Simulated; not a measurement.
# Run report: BiSb, geometry relaxation

System: BiSb (2 atoms in the cell).
Method: DFT PBE + D3(BJ) with three-body term, scalar-relativistic, plane waves, PAW, no spin polarisation.

The structure derives from a Materials Project entry. It belongs to a series of runs on one base structure; here: volume 32.718 Å³/atom. Figures and captions count atoms from 1; the log counts them from 0 in places.

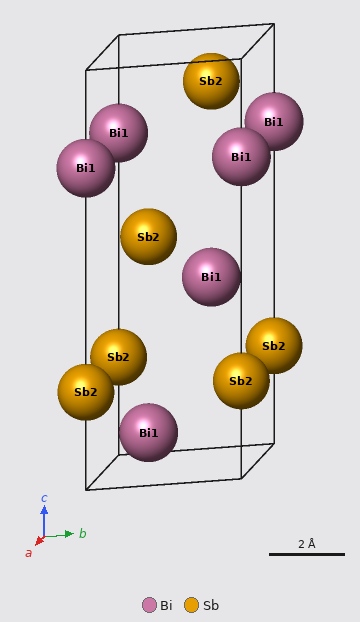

*The input geometry (spheres-only view of the cell 3 times as large as that of the calculation, set on its symmetry axes, seen slightly off an axis; atoms are numbered from 1 in the order of the input). An atom can appear more than once, as a periodic image.*

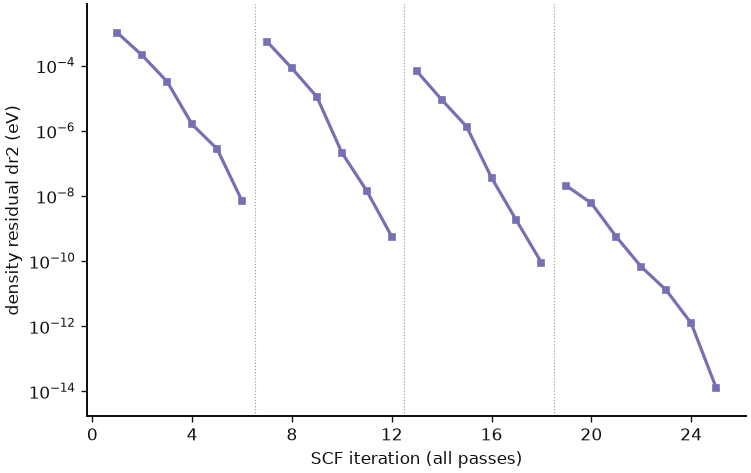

*Convergence of the self-consistent field: density residual dr2 against the SCF iteration. The dotted lines part the SCF passes of the relaxation: geometry steps, rejected trials and re-solves on a re-selected basis.*

The passes take 6, 6, 6 and 7 iterations.

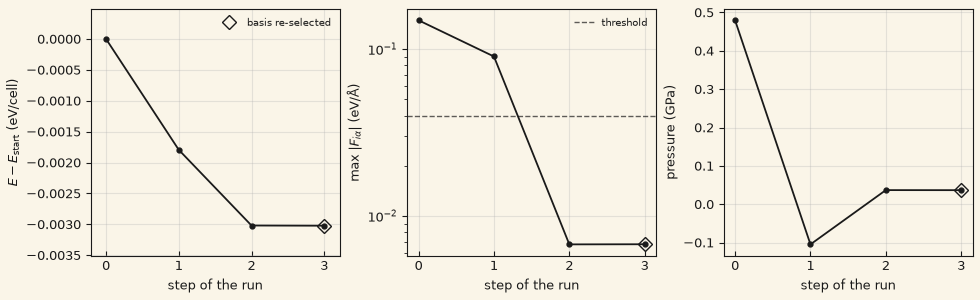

*Progress of the relaxation, step by step (the first geometry is step 0 here and step 1 in the log).*

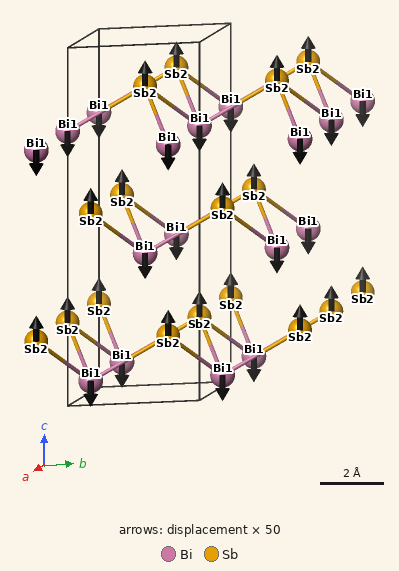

*The starting structure with the displacements (without the part carried along by the change of the cell) as black arrows, magnified 50 times (ball-and-stick view of the cell 3 times as large as that of the calculation, set on its symmetry axes, repeated 2 × 2 × 1, seen slightly off an axis).*

Over 2 geometry steps the energy falls by 3.0 meV per cell of the calculation. The largest force component goes from 0.15 to 0.0068 eV/Å. Pressure: 0.48 GPa at the start and 0.04 GPa at the end. The largest moves relative to the cell, 0.017 Å, are those of Bi1 and Sb2. By element the largest moves are Sb 0.017 Å, Bi 0.017 Å. The drawn cell changes at constant volume: a = b 4.420 → 4.435 Å (+0.4 %), c 11.605 → 11.523 Å (−0.7 %). Distances before and after: Bi1–Sb2 2.983 → 3.003 Å. The space group stays R3m (No. 160). A last SCF at the same geometry on a re-selected plane-wave basis shifts the energy by next to nothing (0.0 meV per cell of the calculation). (Atoms are counted from 1 in the order of the input.)

These pictures come from the run below.

The input
```yaml
crystal:
  lattice:
    - [2.2097764821, 1.2758150468, 3.868382792]
    - [-2.2097764821, 1.2758150468, 3.868382792]
    - [0.0, -2.5516300936, 3.868382792]
  atoms:
    - { symbol: Bi, position: [0.2332340466, 0.2332340466, 0.2332340466] }
    - { symbol: Sb, position: [0.7667646034, 0.7667646034, 0.7667646034] }
basis:
  ecutwfc: 420
  ecutrho_ratio: 4
kpoints:
  mp_grid: { grid: [6, 6, 6] }
hamiltonian:
  xc: pbe
  dispersion: d3bjatm
scf:
  occupations: { method: gaussian, width: 0.05 }
output:
  forces: true
  stress: true
  eigenvalues: true
relax:
  f_tol: 0.04
  max_steps: 40
  cell: { stress_tol: 0.4, fix: [volume] }
```

Launched with:
```bash
dft run input.yaml --threads 4 --pin off --max-ram 8192MiB --backend cpu --events-out ev --progress --plain --runs-dir out
```

What the program printed
```
Engine: dft, aarch64-unknown-linux-gnu
Pseudopotentials: kind: paw
Pseudopotential: Bi, paw, valence charge 15, recommended cutoff 420 eV (normal), Bi.paw
Pseudopotential: Sb, paw, valence charge 15, recommended cutoff 420 eV (normal), Sb.paw
Functional definition: PBE
  parameter kappa = 0.804
  parameter beta = 0.06672455060314922
  exchange = pbe_x(kappa = kappa, mu = beta*pi^2/3)
  correlation = pbe_c(beta = beta)
Crystal: 2 atoms, lattice volume = 65.436 Å³
Basis set: ecut = 420 eV, 1297 PW (Γ), exchange–correlation on 64×64×64 points (8 copies of the dense FFT grid, shifted against one another)
Bands: 19, of which v1, the nominal top of the filled ones, is band 15 counted from 1 (14 counted from 0)
Symmetry: 6 space group operations
Space group: R3m (ITA 160), of the structure as read, at distance tolerance 4.0e-5 Å
k-points: 32 of 216 (time reversal used)
Non-local potential: Bi, projectors of the file, l = 0: 2, l = 1: 2, l = 2: 2, l = 3: 2
Non-local potential: Sb, projectors of the file, l = 0: 2, l = 1: 2, l = 2: 2, l = 3: 2
PAW form: soft (Blöchl's): semilocal exchange-correlation on the pseudo side does not see the compensation charge
PAW one-centre angular grid: Bi, 590 points (default); XC on 64 Gauss nodes
PAW one-centre angular grid: Sb, 590 points (default); XC on 64 Gauss nodes
Initial density: superposition of atomic densities (neutral atoms: chi_scale 0, normalization atom), corrected by the library's trained network
Initial wavefunctions: pseudopotential atomic-orbital guess
Functional: x = pbe(κ = 0.804, μ = 0.2195149727645171), c = pbe(β = 0.06672455060314922)
SCF iter   1: F=—  HF=-18881.931010 eV  |F-HF|=—  |Δ(HF+E_count)|=         —  Δρ=1.21e-3  dr2=1.02e-3  ethr=1.77e-3  ⟨swp⟩=6.3  Hψ=3172  notcnv=0
preconditioner: auto → none  [insulator: Δε(μ)=0.105 eV  Ē_g=8.798 eV  σ=0.050 eV  W_gap=0.86  n_scr=14 (ndim 8)  ℏωp=14.5 eV  f_vac=0.003  D(μ)=0.29/eV (n_scr^D=0)  ε∞_Penn≈3.7]
SCF iter   2: F=—  HF=-18881.929409 eV  |F-HF|=—  |Δ(HF+E_count)|=   1.60e-3  Δρ=6.26e-4  dr2=2.06e-4  ethr=3.42e-6  ⟨swp⟩=2.4  Hψ=1396  notcnv=0
SCF iter   3: F=—  HF=-18881.929450 eV  |F-HF|=—  |Δ(HF+E_count)|=   4.18e-5  Δρ=2.66e-4  dr2=3.20e-5  ethr=6.86e-7  ⟨swp⟩=2.5  Hψ=1010  notcnv=0
SCF iter   4: F=—  HF=-18881.929480 eV  |F-HF|=—  |Δ(HF+E_count)|=   2.96e-5  Δρ=5.74e-5  dr2=1.56e-6  ethr=1.07e-7  ⟨swp⟩=2.5  Hψ=944  notcnv=0
SCF iter   5: F=—  HF=-18881.929480 eV  |F-HF|=—  |Δ(HF+E_count)|=   2.51e-7  Δρ=1.81e-5  dr2=2.77e-7  ethr=5.22e-9  ⟨swp⟩=2.0  Hψ=1088  notcnv=0
SCF iter   6: F=-18881.929480 eV  HF=-18881.929480 eV  |F-HF|=2.60e-9  |Δ(HF+E_count)|=   9.11e-9  Δρ=3.56e-6  dr2=6.95e-9  ethr=3.33e-10  ⟨swp⟩=6.1  Hψ=3070  notcnv=0
SCF 1 converged in 6 iterations: F = -18881.929480 eV  dr2 = 6.95e-9
  greatest PAW one-centre occupation: 0.996 electrons in one spin orbital (limit 2), on the Sb atom at site 1 (counted from 0), in its partial waves of l = 2
relax step   1: F+E_penalty+E_count = -18881.92948035 eV  Δ(F+E_penalty+E_count) = +0.000e0 eV  max|allowed force component| = 1.489e-1 eV/Å  Δτ_max = 0.0000 Å  P = +0.480 GPa  Ω = 65.436 Å³  fix = [volume]  reactions: volume +0.480 GPa  (6 SCF iters, dr2 threshold 1.00e-7 eV, accepted)
Basis set: ecut = 420 eV, 1285 PW (Γ), exchange–correlation on 64×64×64 points (8 copies of the dense FFT grid, shifted against one another)
Initial density: handed on by an earlier stage of this run
Initial wavefunctions: those handed on with the density
iter 1 solved again at ethr=1.87e-6 eV; its pass at ethr=3.10e-3 eV (dr2=5.61e-4 eV) is discarded
SCF iter   1: F=—  HF=-18881.931373 eV  |F-HF|=—  |Δ(HF+E_count)|=         —  Δρ=9.94e-4  dr2=5.47e-4  ethr=1.87e-6  ⟨swp⟩=2.9  Hψ=3853  notcnv=0
preconditioner: auto → none  [insulator: Δε(μ)=0.096 eV  Ē_g=8.762 eV  σ=0.050 eV  W_gap=0.82  n_scr=14 (ndim 8)  ℏωp=14.5 eV  f_vac=0.002  D(μ)=0.35/eV (n_scr^D=0)  ε∞_Penn≈3.7]
SCF iter   2: F=—  HF=-18881.931278 eV  |F-HF|=—  |Δ(HF+E_count)|=   9.49e-5  Δρ=4.85e-4  dr2=8.24e-5  ethr=1.82e-6  ⟨swp⟩=2.8  Hψ=958  notcnv=0
SCF iter   3: F=—  HF=-18881.931275 eV  |F-HF|=—  |Δ(HF+E_count)|=   2.98e-6  Δρ=1.33e-4  dr2=1.09e-5  ethr=2.75e-7  ⟨swp⟩=2.6  Hψ=1087  notcnv=0
SCF iter   4: F=—  HF=-18881.931274 eV  |F-HF|=—  |Δ(HF+E_count)|=   1.10e-6  Δρ=2.39e-5  dr2=2.13e-7  ethr=3.65e-8  ⟨swp⟩=2.1  Hψ=970  notcnv=0
iter 5 did not close the SCF: its close was put off for the readings that it lacked (scf_convergence_deferred on its scf_iter line)
SCF iter   5: F=-18881.931274 eV  HF=-18881.931274 eV  |F-HF|=1.15e-8  |Δ(HF+E_count)|=   1.05e-7  Δρ=6.53e-6  dr2=1.41e-8  ethr=7.11e-10  ⟨swp⟩=2.9  Hψ=1058  notcnv=0
SCF iter   6: F=-18881.931274 eV  HF=-18881.931274 eV  |F-HF|=2.18e-11  |Δ(HF+E_count)|=   1.39e-8  Δρ=1.04e-6  dr2=5.62e-10  ethr=4.71e-11  ⟨swp⟩=2.1  Hψ=2260  notcnv=0
SCF 2 converged in 6 iterations: F = -18881.931274 eV  dr2 = 5.62e-10
relax step   2: F+E_penalty+E_count = -18881.93127446 eV  Δ(F+E_penalty+E_count) = -1.794e-3 eV  max|allowed force component| = 9.036e-2 eV/Å  Δτ_max = 0.0252 Å  P = -0.105 GPa  Ω = 65.436 Å³  energy of the carried Pulay correction = -8.565e-18 eV  fix = [volume]  reactions: volume -0.105 GPa  (6 SCF iters, dr2 threshold 2.00e-7 eV, accepted)
iter 1 solved again at ethr=3.07e-7 eV; its pass at ethr=3.10e-3 eV (dr2=9.22e-5 eV) is discarded
SCF iter   1: F=—  HF=-18881.932511 eV  |F-HF|=—  |Δ(HF+E_count)|=         —  Δρ=3.16e-4  dr2=6.80e-5  ethr=3.07e-7  ⟨swp⟩=3.0  Hψ=3935  notcnv=0
preconditioner: auto → none  [insulator: Δε(μ)=0.106 eV  Ē_g=8.775 eV  σ=0.050 eV  W_gap=0.86  n_scr=14 (ndim 8)  ℏωp=14.5 eV  f_vac=0.002  D(μ)=0.29/eV (n_scr^D=0)  ε∞_Penn≈3.7]
SCF iter   2: F=—  HF=-18881.932499 eV  |F-HF|=—  |Δ(HF+E_count)|=   1.24e-5  Δρ=1.60e-4  dr2=8.97e-6  ethr=2.27e-7  ⟨swp⟩=2.4  Hψ=856  notcnv=0
SCF iter   3: F=—  HF=-18881.932499 eV  |F-HF|=—  |Δ(HF+E_count)|=   4.90e-7  Δρ=4.68e-5  dr2=1.34e-6  ethr=2.99e-8  ⟨swp⟩=2.5  Hψ=1047  notcnv=0
iter 4 did not close the SCF: its close was put off for the readings that it lacked (scf_convergence_deferred on its scf_iter line)
SCF iter   4: F=-18881.932499 eV  HF=-18881.932499 eV  |F-HF|=1.65e-8  |Δ(HF+E_count)|=   2.84e-8  Δρ=9.34e-6  dr2=3.58e-8  ethr=4.47e-9  ⟨swp⟩=2.8  Hψ=989  notcnv=0
iter 5 did not close the SCF: its close was put off for the readings that it lacked (scf_convergence_deferred on its scf_iter line)
SCF iter   5: F=-18881.932499 eV  HF=-18881.932499 eV  |F-HF|=3.06e-10  |Δ(HF+E_count)|=   2.31e-8  Δρ=1.95e-6  dr2=1.75e-9  ethr=1.19e-10  ⟨swp⟩=2.1  Hψ=811  notcnv=0
SCF iter   6: F=-18881.932499 eV  HF=-18881.932499 eV  |F-HF|=1.46e-11  |Δ(HF+E_count)|=  7.09e-10  Δρ=4.36e-7  dr2=8.83e-11  ethr=5.83e-12  ⟨swp⟩=1.0  Hψ=1824  notcnv=0
SCF 3 converged in 6 iterations: F = -18881.932499 eV  dr2 = 8.83e-11
relax step   3: F+E_penalty+E_count = -18881.93249931 eV  Δ(F+E_penalty+E_count) = -1.225e-3 eV  max|allowed force component| = 6.751e-3 eV/Å  Δτ_max = 0.0082 Å  P = +0.037 GPa  Ω = 65.436 Å³  fix = [volume]  reactions: volume +0.037 GPa  (6 SCF iters, dr2 threshold 2.00e-7 eV, accepted)
Initial wavefunctions: pseudopotential atomic-orbital guess (no wavefunctions were taken with the density)
iter 1 solved again at ethr=3.18e-7 eV; its pass at ethr=3.10e-3 eV (dr2=9.54e-5 eV) is discarded
SCF iter   1: F=—  HF=-18881.932470 eV  |F-HF|=—  |Δ(HF+E_count)|=         —  Δρ=3.11e-5  dr2=2.04e-8  ethr=3.18e-7  ⟨swp⟩=3.8  Hψ=4957  notcnv=0
eigensolver tolerance schedule: the retry pair's looser diagonalisation over-reported the residual by 4667.30 of it (diagonalisation noise at 0.92 of the residual, at the tolerance the schedule requests for it); recorded, not acted on — ethr = c·dr2/N_el stays at c = 1.0e-1
preconditioner: auto → none  [insulator: Δε(μ)=0.105 eV  Ē_g=8.775 eV  σ=0.050 eV  W_gap=0.86  n_scr=14 (ndim 8)  ℏωp=14.5 eV  f_vac=0.002  D(μ)=0.29/eV (n_scr^D=0)  ε∞_Penn≈3.7]
SCF iter   2: F=—  HF=-18881.932500 eV  |F-HF|=—  |Δ(HF+E_count)|=   2.96e-5  Δρ=1.56e-5  dr2=5.94e-9  ethr=6.81e-11  ⟨swp⟩=3.2  Hψ=1539  notcnv=0
iter 3 did not close the SCF: its close was put off for the readings that it lacked (scf_convergence_deferred on its scf_iter line)
SCF iter   3: F=-18881.932502 eV  HF=-18881.932502 eV  |F-HF|=2.91e-7  |Δ(HF+E_count)|=   2.24e-6  Δρ=5.27e-6  dr2=5.51e-10  ethr=1.98e-11  ⟨swp⟩=2.0  Hψ=1088  notcnv=0
iter 4 did not close the SCF: its close was put off for the readings that it lacked (scf_convergence_deferred on its scf_iter line)
SCF iter   4: F=-18881.932502 eV  HF=-18881.932502 eV  |F-HF|=1.09e-11  |Δ(HF+E_count)|=   2.91e-7  Δρ=3.17e-7  dr2=6.62e-11  ethr=1.84e-12  ⟨swp⟩=2.8  Hψ=829  notcnv=0
iter 5 did not close the SCF: its close was put off for the readings that it lacked (scf_convergence_deferred on its scf_iter line)
SCF iter   5: F=-18881.932502 eV  HF=-18881.932502 eV  |F-HF|=3.64e-12  |Δ(HF+E_count)|=  4.73e-11  Δρ=1.31e-7  dr2=1.27e-11  ethr=1.00e-12  ⟨swp⟩=1.0  Hψ=608  notcnv=0
iter 6 did not close the SCF: its close was put off for the readings that it lacked (scf_convergence_deferred on its scf_iter line)
SCF iter   6: F=-18881.932502 eV  HF=-18881.932502 eV  |F-HF|=7.28e-12  |Δ(HF+E_count)|=  1.09e-11  Δρ=4.20e-8  dr2=1.23e-12  ethr=1.00e-12  ⟨swp⟩=1.0  Hψ=608  notcnv=0
SCF iter   7: F=-18881.932502 eV  HF=-18881.932502 eV  |F-HF|=3.64e-12  |Δ(HF+E_count)|=  7.28e-12  Δρ=6.10e-9  dr2=1.29e-14  ethr=1.00e-12  ⟨swp⟩=2.1  Hψ=1476  notcnv=0
SCF 4 converged in 7 iterations: F = -18881.932502 eV  dr2 = 1.29e-14
relax step   4: F+E_penalty+E_count = -18881.93250210 eV  Δ(F+E_penalty+E_count) = -2.783e-6 eV  max|allowed force component| = 6.763e-3 eV/Å  Δτ_max = 0.0000 Å  P = +0.037 GPa  Ω = 65.436 Å³  fix = [volume]  reactions: volume +0.037 GPa  stress off target by 7.17e-2 GPa on what of the cell is left free  SCF on the basis re-selected at this cell (its energy is not comparable with the rows above)  (7 SCF iters)
basis re-selected at this cell: Δ(F+E_penalty+E_count) = -2.783e-6 eV, ΔP = -0.000 GPa vs the last step (what re-selecting the basis moved, of the pressure what is left beyond the Pulay correction that the steps carried, after the strain that the cell walked since its last selection, with what the two solves' SCF thresholds leave and, on support functions, any second-order correction that the steps lacked; it is no measure of the basis error at this ecutwfc). This SCF's stress stands 7.17e-2 GPa from its target on what of the cell is left free (relax.cell.stress_tol is 4.00e-1 GPa) and its largest allowed force component is 6.76e-3 eV/Å (relax.f_tol is 4.00e-2 eV/Å): within both
SCF converged after 7 iterations
Free energy (F): -18881.932502 eV
Harris-Foulkes:  -18881.932502 eV  (|F-HF|=3.64e-12)
Internal energy: -18881.932140 eV  (E = F + TS)
E sigma→0 (E₀):  -18881.932321 eV
Entropy (-TS):   -0.000363 eV (-0.181 meV/atom)
Fermi energy:    9.764329 eV
--- Per-component energies (eV) ---
  E_band       = -278.024268
  E_kinetic    = 509.358625
  E_local      = -3159.443786  (includes V_loc(G=0)·N_el)
  E_nonlocal   = 922.188811
  E_hartree    = 1235.534074
  E_xc         = -289.819892
  E_vxc        = -240.605453  (∫ρ·V_xc dr)
  E_paw        = -15238.537811  (= ΣΔE_a)
  E_vpaw       = -780.590179  (= ΣTr[D̂ρ^β])
  E_aug_tail   = -0.000437  (compensation charges beyond the density's cutoff)
  E_ewald      = -2860.332309
  E_disp       = -0.879414  (pairwise vdW)
  E_smearing   = -0.000363  (= −TS)
  E_closure    = 0.000000  (closes the sum)
  Σ components = -18881.932502   (vs F -18881.932502, Δ=0.00e0)
--- Forces (eV/Å), atoms counted from 1 ---
  atom   1  Bi     0.00000000     0.00000000    -0.00676282
  atom   2  Sb    -0.00000000    -0.00000000     0.00676260
  max |Σ_I F_I| component: 2.19e-7 eV/Å
--- Stress (GPa, compression-positive) ---
        0.072601      -0.000000      -0.000000
       -0.000000       0.072601      -0.000000
       -0.000000       0.000000      -0.035024
  P = ⅓ Tr σ = 0.0367 GPa (0.367 kbar)
--- Band table (eV; the first three rows and the last of 32) ---
  k-point 0: bands = ["-19.0930", "-19.0930", "-19.0755", "-19.0755", "-19.0660", "-13.1147", "-13.1147", "-13.1049", "-13.1039", "-13.1039", "-3.0729", "3.8008", "8.1299", "8.3930", "8.3930", "12.2836", "12.7556", "12.7556", "15.2797"]
  k-point 1: bands = ["-19.0926", "-19.0921", "-19.0752", "-19.0752", "-19.0655", "-13.1179", "-13.1150", "-13.1042", "-13.1033", "-13.1026", "-2.8043", "3.0085", "8.2033", "8.3695", "8.5794", "11.7327", "12.0215", "12.0977", "14.7125"]
  k-point 2: bands = ["-19.0918", "-19.0901", "-19.0747", "-19.0746", "-19.0644", "-13.1244", "-13.1176", "-13.1043", "-13.1001", "-13.0984", "-2.0508", "1.4283", "8.2938", "8.3772", "8.9989", "10.5155", "10.8581", "11.0441", "15.6941"]
  k-point 31: bands = ["-19.0921", "-19.0921", "-19.0731", "-19.0731", "-19.0650", "-13.1228", "-13.1228", "-13.1028", "-13.0988", "-13.0988", "-1.7899", "0.6933", "8.9799", "8.9799", "9.1451", "10.2531", "10.2531", "10.7577", "16.9777"]
--- Relaxed structure (3 steps of the walk, 3 accepted, 1 SCFs on fresh bases) ---
  F+E_penalty+E_count = -18881.93250210 eV   max|allowed force component| = 6.763e-3 eV/Å   (the final SCF, on the basis selected at the relaxed cell)
  cell:  # Å, volume = 65.4360 Å³
    - [2.2176397524480884, 1.2803549080415189, 3.8409985321660898]
    - [-2.2176397524480884, 1.2803549080415189, 3.8409985321660898]
    - [-6.6965439236526725e-19, -2.5607098160830377, 3.8409985321660898]
  atoms:
    - { symbol: Bi, position: [0.23469666942137707, 0.23469666942137707, 0.23469666942137707] }
    - { symbol: Sb, position: [0.7653019805786231, 0.7653019805786231, 0.7653019805786231] }
```

Trajectory as extended XYZ (Å, eV, eV/Å), 4 frames, from step=1 to step=4
```
2
Lattice="2.2098 1.2758 3.8684 -2.2098 1.2758 3.8684 0.0000 -2.5516 3.8684" Properties=species:S:1:pos:R:3:forces:R:3 step=1 energy=-18881.92948 pressure_GPa=0.48
Bi    0.0000    0.0000    2.7067    0.0000   0.0000   0.1489
Sb    0.0000    0.0000    8.8984    0.0000   0.0000  -0.1489
2
Lattice="2.2131 1.2778 3.8566 -2.2131 1.2778 3.8566 0.0000 -2.5555 3.8566" Properties=species:S:1:pos:R:3:forces:R:3 step=2 energy=-18881.93127 pressure_GPa=-0.10
Bi    0.0000    0.0000    2.7236    0.0000   0.0000  -0.0904
Sb    0.0000    0.0000    8.8462    0.0000   0.0000   0.0904
2
Lattice="2.2176 1.2804 3.8410 -2.2176 1.2804 3.8410 0.0000 -2.5607 3.8410" Properties=species:S:1:pos:R:3:forces:R:3 step=3 energy=-18881.93250 pressure_GPa=0.04
Bi    0.0000    0.0000    2.7044    0.0000   0.0000  -0.0067
Sb    0.0000    0.0000    8.8186    0.0000   0.0000   0.0068
2
Lattice="2.2176 1.2804 3.8410 -2.2176 1.2804 3.8410 0.0000 -2.5607 3.8410" Properties=species:S:1:pos:R:3:forces:R:3 step=4 energy=-18881.93250 pressure_GPa=0.04
Bi    0.0000    0.0000    2.7044    0.0000   0.0000  -0.0068
Sb    0.0000    0.0000    8.8186    0.0000   0.0000   0.0068
```

Key numbers

```json
{"quantity": "outcome", "value": "converged"}
{"quantity": "space group (tolerance 0.01 Å)", "value": "R3m (160)"}
{"quantity": "electrons treated", "value": "30"}
{"quantity": "free energy", "value": "−18881.9325 eV"}
{"quantity": "dispersion energy", "value": "−0.8794 eV"}
{"quantity": "Fermi energy", "value": "9.764 eV"}
{"quantity": "gap on the k-point mesh", "value": "0.11 eV"}
{"quantity": "pressure", "value": "0.04 GPa"}
{"quantity": "final volume", "value": "65.44 Å³"}
{"quantity": "largest force (length of the vector) at the end", "value": "0.007 eV/Å"}
{"quantity": "final cell", "value": "a = 4.616 Å, b = 4.616 Å, c = 4.616 Å, α = 57.42°, β = 57.42°, γ = 57.42°"}
{"quantity": "hardware", "value": "4 threads of Arm Neoverse V1, 24 GiB of memory available, shared host"}
{"quantity": "wall time", "value": "5.7 s (CPU time 21 s)"}
{"quantity": "peak memory", "value": "0.41 GiB"}
```

Notes

Spin–orbit coupling is left out, which matters for Bi.
